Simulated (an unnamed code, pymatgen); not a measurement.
# The cell of AlN by eight functionals, against the measured one

AlN in the hexagonal space group P6₃mc, with a = 3.081 Å and c = 5.031 Å, as measured (doi:10.1039/C5TC00475F). The cell and the atoms were relaxed at zero pressure with eight functionals in the unnamed code.

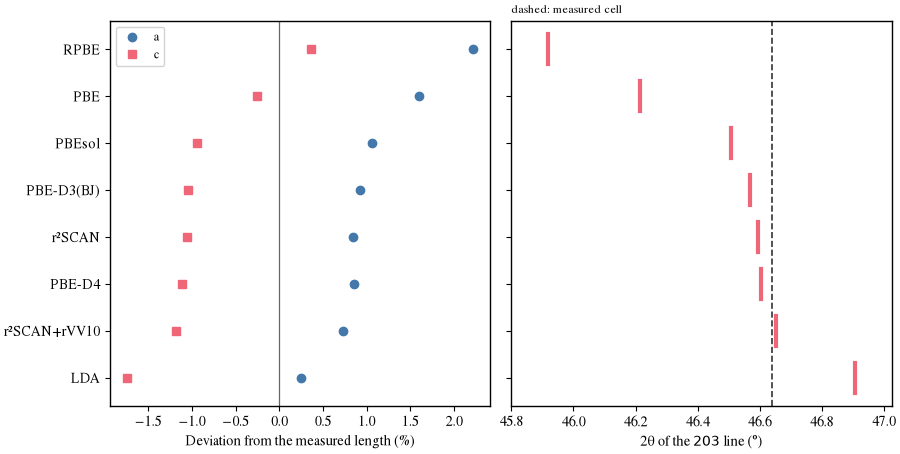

r²SCAN+rVV10 comes closest to the measured volume (+0.3 %); LDA gives the smallest cell (−1.2 %) and RPBE the largest (+4.9 %). LDA, PBEsol and PBE follow in their usual order: LDA binds most strongly, PBE least. The dispersion correction in PBE-D4 makes the cell's volume 2.3 % smaller than with PBE alone. Measured against experiment, every functional gives a smaller c/a, by 1.8 % or more. That can be an error that they share or lie with the measured cell, its temperature for one. In a powder pattern that matters: with X-rays of 0.8266 Å the (203) line stands at 46.64° for the measured cell and between 45.92° and 46.91° for the computed ones. The computed cells leave out thermal expansion and zero-point motion, which usually make a real cell slightly larger; the temperature of the measurement isn't recorded.

| functional | a (Å) | c (Å) | volume (%) |
| --- | --- | --- | --- |
| measured | 3.081 | 5.031 |  |
| LDA | 3.089 | 4.943 | −1.2 |
| r²SCAN+rVV10 | 3.103 | 4.972 | +0.3 |
| PBE-D4 | 3.107 | 4.975 | +0.6 |
| r²SCAN | 3.107 | 4.978 | +0.6 |
| PBE-D3(BJ) | 3.109 | 4.979 | +0.8 |
| PBEsol | 3.114 | 4.984 | +1.2 |
| PBE | 3.130 | 5.018 | +3.0 |
| RPBE | 3.149 | 5.049 | +4.9 |

What the underlying runs cost (AlN), on shared hosts:

| program | run | level | atoms | k-mesh | cutoff | hardware | wall time |
| --- | --- | --- | --- | --- | --- | --- | --- |
| pymatgen | X-ray powder pattern | – | – | – | – | 3 threads of Intel Xeon at 2.80GHz (Skylake/Cascade Lake) | 2 s |
| unnamed code | cell relaxation | PBE | 4 | 10×10×5 | 420 eV | 3 threads of Intel Xeon at 2.80GHz (Skylake/Cascade Lake) | 12 s |
| unnamed code | cell relaxation | LDA | 4 | 10×10×5 | 420 eV | 4 threads of Arm Neoverse V2 | 4.8 s |
| unnamed code | cell relaxation | PBEsol | 4 | 10×10×5 | 420 eV | 4 threads of Arm Neoverse V2 | 4.1 s |
| unnamed code | cell relaxation | PBE-D3(BJ) | 4 | 10×10×5 | 420 eV | 4 threads of Arm Neoverse V2 | 4 s |
| unnamed code | cell relaxation | PBE-D4 | 4 | 10×10×5 | 420 eV | 4 threads of Arm Neoverse V2 | 4.9 s |
| unnamed code | cell relaxation | RPBE | 4 | 10×10×5 | 420 eV | 4 threads of Arm Neoverse V2 | 4.8 s |
| unnamed code | cell relaxation | r2SCAN | 4 | 10×10×5 | 500 eV | 4 threads of Arm Neoverse V2 | 5.3 s |
| unnamed code | cell relaxation | r2SCAN+rVV10 | 4 | 10×10×5 | 500 eV | 4 threads of Arm Neoverse V2 | 7.3 s |
